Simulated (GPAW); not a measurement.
A computed O K-edge spectrum of one site in a crystal of Ir and O, with its zero at a photon energy of about 524.2 eV (raw 533.1 eV, less 8.8 eV of added terms; LDA puts this hole about 4 eV below PBE, itself good to a few eV). Method: GPAW, LDA, excited-electron core hole (neutral cell) in a small cell, dipole transitions, broadening that rises with energy, without spin-orbit coupling.

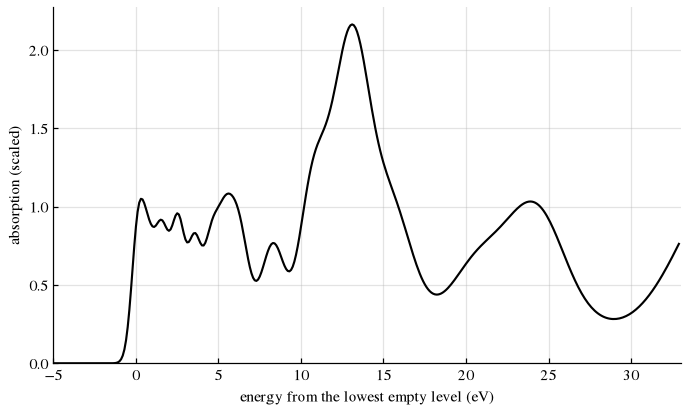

Energy from the lowest empty level; intensity scaled to a mean of 1 over the first 20 eV.

Question: What surroundings does the absorber have?

A K edge sees empty p states; the first features are O p mixed into the empty d states of the Ir neighbours, and the broad ones above probably into the cations' higher empty bands. It is atom 2 of IrO3 (Pm-3m), with 2 Ir at 1.90 Å (linear, site symmetry 4/mmm). Its main maxima below 24 eV lie at 0.3 eV (1.05), 1.5 eV (0.92), 2.5 eV (0.96), 5.6 eV (1.08), 13.1 eV (2.16) and 23.9 eV (1.03). A near-edge spectrum doesn't fix the structure by itself; it is matched against candidates. The primitive cell holds an odd number of electrons, so a spin-paired run has to come out metallic; that is right for a metal, but some such compounds are magnetic or distorted insulators. The mesh is coarse (0.23 Å⁻¹ between points), so small maxima may be mesh ripples. The structure is a computed Materials Project entry and may be a hypothetical form.

Wall times of the underlying runs (GPAW, LDA, IrO3, cutoff 500 eV), all on 4 MPI ranks of Intel Xeon Platinum 8559C (Emerald Rapids), shared host:

| run | atoms | k-mesh | spectrum's k-mesh | empty bands | core hole | wall time |
| --- | --- | --- | --- | --- | --- | --- |
| SCF | 4 | 7×7×7 | – | – | – | 7.8 s |
| core-level spectrum | 16 | 4×4×4 | 5×5×5 | 152 | XCH | 5.8 min |

[Hosts, paths, dates, database ids (printed as entryN), source tags and the programs' standing remarks are cut or masked in the printed files.]

[Lists of maxima count a maximum above −3 eV only where it reaches 4 % of the highest in the window and stands out from its surroundings by 2 % of it (1.5 % where it reaches 55 %); shoulders and weaker maxima are passed over, and of the rest the first, up to two pre-edge ones and the few strongest are named.]
